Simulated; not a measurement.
**CH3BIN: one molecule under many settings**

Aim: run CH3BIN under a spread of inputs, and see what each costs and gives.

Computed with an electronic-structure code, Gaussian basis. Level: the settings change from run to run.

## Step 1: The geometry

The geometry comes from an earlier relaxation with PBE0-D4 in a triple-zeta def2 set; it is a stationary point, not always the lowest conformer. I takes a core potential in def2 sets; no spin-orbit term is included.

SMILES `C=NBI`, 7 atoms, charge 0, spin multiplicity 1.

Atoms are counted from 1 here; the program's logs count them from 0.

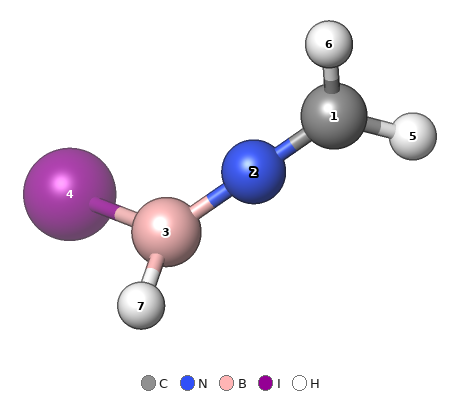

The structure; carbon grey, nitrogen blue, boron pink, iodine purple, hydrogen white; atoms are numbered from 1 in the order of the file.

Geometry (Å):

```xyz
7
CH3BIN
C    -0.3224    1.1844    0.5725
N    -0.0096    0.1596   -0.0526
B     0.3289   -0.9558   -0.7255
I     0.4129   -2.8280    0.3261
H    -1.3656    1.5014    0.6605
H     0.4335    1.8068    1.0601
H     0.5835   -0.9366   -1.8869
```

## Step 2: revPBE/def2-TZVPP

This run has charge +1, multiplicity 2, high accuracy.

Input file in.yaml:

```yaml
crystal:
  periodic: [false, false, false]
  atoms:
    - {symbol: C, position_ang: [-0.322376, 1.184401, 0.572457]}
    - {symbol: N, position_ang: [-0.009627, 0.159638, -0.052570]}
    - {symbol: B, position_ang: [0.328905, -0.955803, -0.725503]}
    - {symbol: I, position_ang: [0.412925, -2.828007, 0.326096]}
    - {symbol: H, position_ang: [-1.365603, 1.501422, 0.660527]}
    - {symbol: H, position_ang: [0.433523, 1.806821, 1.060091]}
    - {symbol: H, position_ang: [0.583452, -0.936573, -1.886897]}
basis:
  gaussian: {orbitals: def2-TZVPP}
total_charge: 1
magnetization: {spin_polarized: true, initial_magnetization: 1}
hamiltonian: {xc: {name: revPBE}}
accuracy: high
output: {forces: true}
```

Launch:

```sh
> dft run in.yaml --threads 2 --pin off --events-out ev --progress --plain --max-ram 4352MiB
```

What it wrote:

```text
Functional definition: revPBE
  name "revPBE"
  cite "Zhang & Yang, Phys. Rev. Lett. 80, 890 (1998) doi:10.1103/PhysRevLett.80.890"
  cite "Perdew, Burke & Ernzerhof, Phys. Rev. Lett. 77, 3865 (1996) doi:10.1103/PhysRevLett.77.3865"
  parameter kappa = 1.245
  parameter beta = 0.06672455060314922
  exchange = pbe_x(kappa = kappa, mu = beta*pi^2/3)
  correlation = pbe_c(beta = beta)
3201 factors; integrals over basis functions are off by at most 3.6e-8 eV
mean field evaluation 1: about -11257.1811 eV, gradient 1.1e2 eV
mean field evaluation 2: about -10068.2504 eV, gradient 2.8e2 eV
mean field evaluation 4: about -11331.2522 eV, gradient 4.9e1 eV
mean field evaluation 8: about -11346.2402 eV, gradient 5.2e0 eV
mean field evaluation 16: about -11346.4610 eV, gradient 5.1e-3 eV
mean field evaluation 32: about -11346.4610 eV, gradient 1.2e-7 eV
mean field evaluation 64: about -11345.3922 eV, gradient 1.8e0 eV
mean field -11346.46102827 eV, -416.9747518813 hartree, gradient 5.1e-8 eV, S^2 0.757288; 5 other end points of the search recorded, 0 dependent functions left out
the calculation of the forces begins
reference -11346.46103297 eV, -416.9747520542 hartree; 23, 22 occupied and 162, 163 virtual orbitals, 3201 factors
Total energy: -11346.46103297 eV, -416.9747520542 hartree
Atom 0 at    -0.322376     1.184401     0.572457 Å, force    -0.079716     0.282868     0.143018 eV/Å
Atom 1 at    -0.009627     0.159638    -0.052570 Å, force    -0.284294     0.618832     0.807204 eV/Å
Atom 2 at     0.328905    -0.955803    -0.725503 Å, force     0.414824    -0.894854    -1.184572 eV/Å
Atom 3 at     0.412925    -2.828007     0.326096 Å, force    -0.011307    -0.181629     0.189740 eV/Å
Atom 4 at    -1.365603     1.501422     0.660527 Å, force    -0.324844     0.080671    -0.016002 eV/Å
Atom 5 at     0.433523     1.806821     1.060091 Å, force     0.259025     0.179749     0.113626 eV/Å
Atom 6 at     0.583452    -0.936573    -1.886897 Å, force     0.026313    -0.085637    -0.053014 eV/Å
Dipole moment:    -0.234281     1.207079     0.132861 e Å
```

Run time: 31 s. Hardware: 2 threads of Arm Neoverse V1, shared host; peak memory 0.89 GiB.

Largest force 1.541 eV/Å, ⟨S²⟩ 0.757.

## Step 3: PBEsol/x2c-TZVPPall

Set apart from the defaults: high accuracy.

Changes to in.yaml since step 2:

```diff
@@ -11,6 +11,4 @@
 basis:
-  gaussian: {orbitals: def2-TZVPP}
-total_charge: 1
-magnetization: {spin_polarized: true, initial_magnetization: 1}
-hamiltonian: {xc: {name: revPBE}}
+  gaussian: {orbitals: x2c-TZVPPall}
+hamiltonian: {xc: {name: PBEsol}}
 accuracy: high
```

Launched as before.

What it wrote:

```text
Functional definition: PBEsol
  name "PBEsol"
  cite "Perdew et al., Phys. Rev. Lett. 100, 136406 (2008) doi:10.1103/PhysRevLett.100.136406"
  cite "Perdew, Burke & Ernzerhof, Phys. Rev. Lett. 77, 3865 (1996) doi:10.1103/PhysRevLett.77.3865"
  parent pbesol
  exchange = pbesol_x
  correlation = pbesol_c
3308 factors; integrals over basis functions are off by at most 2.1e-8 eV
mean field evaluation 1: about -196754.7753 eV, gradient 8.4e1 eV
mean field evaluation 2: about -196641.8216 eV, gradient 2.0e2 eV
mean field evaluation 4: about -196769.4476 eV, gradient 3.3e1 eV
mean field evaluation 8: about -196772.1266 eV, gradient 3.4e-1 eV
mean field evaluation 16: about -196772.1247 eV, gradient 5.5e-5 eV
mean field -196772.12470895 eV, -7231.2422061173 hartree, gradient 1.7e-8 eV, S^2 0.000000; 0 other end points of the search recorded, 0 dependent functions left out
the calculation of the forces begins
reference -196772.12471241 eV, -7231.2422062444 hartree; 37, 37 occupied and 158, 158 virtual orbitals, 3308 factors
Total energy: -196772.12471241 eV, -7231.2422062444 hartree
Relativity: scalar
Atom 0 at    -0.322376     1.184401     0.572457 Å, force    -0.094747     0.320724     0.181268 eV/Å
Atom 1 at    -0.009627     0.159638    -0.052570 Å, force     0.142927    -0.484839    -0.273182 eV/Å
Atom 2 at     0.328905    -0.955803    -0.725503 Å, force    -0.007668    -0.157838     0.154930 eV/Å
Atom 3 at     0.412925    -2.828007     0.326096 Å, force    -0.001392     0.014555    -0.004700 eV/Å
Atom 4 at    -1.365603     1.501422     0.660527 Å, force    -0.332560     0.100674     0.028554 eV/Å
Atom 5 at     0.433523     1.806821     1.060091 Å, force     0.240979     0.197972     0.155892 eV/Å
Atom 6 at     0.583452    -0.936573    -1.886897 Å, force     0.052462     0.008753    -0.242761 eV/Å
Dipole moment:    -0.135652     0.609808     0.144901 e Å
```

It took 19 s on 2 threads of Arm Neoverse V1, shared host; peak memory 0.81 GiB.

Largest force 0.575 eV/Å, dipole 3.08 D.

## Step 4: r2SCAN/def2-SVPD

Options: unrestricted orbitals, finite nuclei, rVV10 dispersion, the search for lower states set to off.

Changes to in.yaml since step 3:

```diff
@@ -11,5 +11,6 @@
 basis:
-  gaussian: {orbitals: x2c-TZVPPall}
-hamiltonian: {xc: {name: PBEsol}}
-accuracy: high
+  gaussian: {orbitals: def2-SVPD, nuclear_model: gaussian}
+magnetization: {spin_polarized: true, initial_magnetization: 0}
+hamiltonian: {xc: {name: r2SCAN}, dispersion: rvv10}
+scf: {lower_state_search: off}
 output: {forces: true}
```

Same command.

What it wrote:

```text
Functional definition: r2SCAN+rVV10
  name "r2SCAN+rVV10"
  cite "Furness, Kaplan, Ning, Perdew & Sun, J. Phys. Chem. Lett. 11, 8208 (2020) doi:10.1021/acs.jpclett.0c02405"
  cite "Furness, Kaplan, Ning, Perdew & Sun, J. Phys. Chem. Lett. 11, 9248 (2020) doi:10.1021/acs.jpclett.0c03077"
  cite "Vydrov & Van Voorhis, J. Chem. Phys. 133, 244103 (2010) doi:10.1063/1.3521275"
  cite "Sabatini, Gorni & de Gironcoli, Phys. Rev. B 87, 041108(R) (2013) doi:10.1103/PhysRevB.87.041108"
  cite "Ning et al., Phys. Rev. B 106, 075422 (2022) doi:10.1103/PhysRevB.106.075422"
  parent "r2scan"
  parameter k0 = 0.174
  parameter k1 = 0.065
  parameter a1 = 4.9479
  exchange = r2scan_x(k0 = k0, k1 = k1, a1 = a1)
  correlation = r2scan_c + rvv10(11.95, 0.0093)
these checks for a lower state are left out or cut short: stability, starts, cluster_reference, orbital_swaps, neighbouring_geometries, increment
1076 factors; their error is unknown
mean field evaluation 1: about -11345.3144 eV, gradient 3.3e1 eV
mean field evaluation 2: about -11329.0641 eV, gradient 6.3e1 eV
mean field evaluation 4: about -11350.6136 eV, gradient 5.1e0 eV
mean field evaluation 8: about -11350.7718 eV, gradient 1.5e-1 eV
mean field evaluation 16: about -11350.7387 eV, gradient 7.4e-4 eV
mean field -11350.73869489 eV, -417.1319532303 hartree, gradient 7.1e-6 eV, S^2 0.000000; 0 other end points of the search recorded, 0 dependent functions left out
the calculation of the forces begins
reference -11350.73872331 eV, -417.1319542745 hartree; 23, 23 occupied and 96, 96 virtual orbitals, 1076 factors
Total energy: -11350.73872331 eV, -417.1319542745 hartree
Atom 0 at    -0.322376     1.184401     0.572457 Å, force    -0.126515     0.417413     0.250373 eV/Å
Atom 1 at    -0.009627     0.159638    -0.052570 Å, force     0.144348    -0.500748    -0.267286 eV/Å
Atom 2 at     0.328905    -0.955803    -0.725503 Å, force     0.005711    -0.004410    -0.022552 eV/Å
Atom 3 at     0.412925    -2.828007     0.326096 Å, force     0.008241    -0.192940     0.110401 eV/Å
Atom 4 at    -1.365603     1.501422     0.660527 Å, force    -0.318696     0.108595     0.035460 eV/Å
Atom 5 at     0.433523     1.806821     1.060091 Å, force     0.223788     0.200617     0.155898 eV/Å
Atom 6 at     0.583452    -0.936573    -1.886897 Å, force     0.063122    -0.028528    -0.262294 eV/Å
Dipole moment:    -0.139768     0.653839     0.129798 e Å
Checks for a lower state left out: stability, starts, cluster_reference, orbital_swaps, neighbouring_geometries, increment
```

Wall time 7 s (2 threads of Arm Neoverse V1, shared host).

Largest force 0.586 eV/Å, dipole 3.27 D, ⟨S²⟩ 0.000.

## Step 5: PBE0/def2-TZVP

Set apart from the defaults: charge -1, multiplicity 2, restricted open-shell orbitals.

Changes to in.yaml since step 4:

```diff
@@ -11,6 +11,5 @@
 basis:
-  gaussian: {orbitals: def2-SVPD, nuclear_model: gaussian}
-magnetization: {spin_polarized: true, initial_magnetization: 0}
-hamiltonian: {xc: {name: r2SCAN}, dispersion: rvv10}
-scf: {lower_state_search: off}
-output: {forces: true}
+  gaussian: {orbitals: def2-TZVP}
+total_charge: -1
+magnetization: {spin_polarized: false, initial_magnetization: 1}
+hamiltonian: {xc: {name: PBE0}}
```

Launched as before.

What it wrote:

```text
Functional definition: PBE0
  name "PBE0"
  cite "Adamo & Barone, J. Chem. Phys. 110, 6158 (1999) doi:10.1063/1.478522"
  cite "Perdew, Burke & Ernzerhof, Phys. Rev. Lett. 77, 3865 (1996) doi:10.1103/PhysRevLett.77.3865"
  parent pbe
  parameter a = 0.25
  parameter kappa = 0.804
  parameter beta = 0.06672455060314922
  exchange = (1 - a)*pbe_x(kappa = kappa, mu = beta*pi^2/3) + a*exact_x
  correlation = pbe_c(beta = beta)
1054 factors; their error is unknown
mean field evaluation 1: about -11347.2593 eV, gradient 3.8e1 eV
mean field evaluation 2: about -11329.9430 eV, gradient 8.2e1 eV
mean field evaluation 4: about -11350.9138 eV, gradient 3.7e0 eV
mean field evaluation 8: about -11350.9507 eV, gradient 1.7e-1 eV
mean field evaluation 16: about -11351.2305 eV, gradient 1.8e-4 eV
mean field evaluation 32: about -11350.4879 eV, gradient 7.2e0 eV
mean field -11351.23051773 eV, -417.1500273862 hartree, gradient 2.9e-5 eV, S^2 0.750000; 3 other end points of the search recorded, 0 dependent functions left out
reference -11351.23054702 eV, -417.1500284625 hartree; 24, 23 occupied and 137, 138 virtual orbitals, 1054 factors
Total energy: -11351.23054702 eV, -417.1500284625 hartree
```

It took 9 s on 2 threads of Arm Neoverse V1, shared host; peak memory 0.5 GiB.

## Step 6: PBE-QIDH/def2-TZVPD

Changes to in.yaml since step 5:

```diff
@@ -11,5 +11,4 @@
 basis:
-  gaussian: {orbitals: def2-TZVP}
-total_charge: -1
-magnetization: {spin_polarized: false, initial_magnetization: 1}
-hamiltonian: {xc: {name: PBE0}}
+  gaussian: {orbitals: def2-TZVPD}
+hamiltonian: {xc: {name: PBE-QIDH}}
+output: {forces: true}
```

Launched as before.

What it wrote:

```text
Functional definition: PBE-QIDH
  name "PBE-QIDH"
  cite "Brémond, Sancho-García, Pérez-Jiménez & Adamo, J. Chem. Phys. 141, 031101 (2014) doi:10.1063/1.4890314"
  cite "Perdew, Burke & Ernzerhof, Phys. Rev. Lett. 77, 3865 (1996) doi:10.1103/PhysRevLett.77.3865"
  parameter a = 3^(-1/3)
  parameter c = 1/3
  exchange = (1 - a)*pbe_x + a*exact_x
  correlation = (1 - c)*pbe_c + c*(mp2_os + mp2_ss)
1460 factors; integrals over basis functions are off by at most 9.6e-4 eV
mean field evaluation 1: about -11334.3941 eV, gradient 3.5e1 eV
mean field evaluation 2: about -11334.4300 eV, gradient 3.5e1 eV
mean field evaluation 4: about -11337.0186 eV, gradient 3.9e0 eV
mean field evaluation 8: about -11337.0574 eV, gradient 3.0e-1 eV
mean field evaluation 16: about -11337.0577 eV, gradient 2.4e-4 eV
mean field -11337.05771060 eV, -416.6291863308 hartree, gradient 3.3e-6 eV, S^2 0.000000; 0 other end points of the search recorded, 0 dependent functions left out
7 core orbitals not correlated: weight in the atoms' cores, before any rotation towards them, 1.000 or more for the frozen orbitals, at most 0.000 for the correlated occupied ones
reference -11337.05772450 eV, -416.6291868418 hartree; 16, 16 occupied and 174, 174 virtual orbitals, 1460 factors
second order -28.77561122 eV of doubles, -0.00000000 eV of singles
the calculation of the forces begins
Total energy: -11346.64959491 eV, -416.9816815776 hartree
Atom 0 at    -0.322376     1.184401     0.572457 Å, force    -0.036067     0.114614     0.074322 eV/Å
Atom 1 at    -0.009627     0.159638    -0.052570 Å, force    -0.028552     0.083109     0.065124 eV/Å
Atom 2 at     0.328905    -0.955803    -0.725503 Å, force     0.047105    -0.199829    -0.059936 eV/Å
Atom 3 at     0.412925    -2.828007     0.326096 Å, force    -0.009811     0.168524    -0.084375 eV/Å
Atom 4 at    -1.365603     1.501422     0.660527 Å, force     0.157139    -0.061384    -0.023805 eV/Å
Atom 5 at     0.433523     1.806821     1.060091 Å, force    -0.105130    -0.105979    -0.082099 eV/Å
Atom 6 at     0.583452    -0.936573    -1.886897 Å, force    -0.024684     0.000945     0.110769 eV/Å
Dipole moment:    -0.146068     0.693209     0.128083 e Å
```

Wall time 21 s (2 threads of Arm Neoverse V1, shared host); peak memory 0.68 GiB.

Largest force 0.214 eV/Å, dipole 3.46 D.

(Continued in part 2 of 2.)
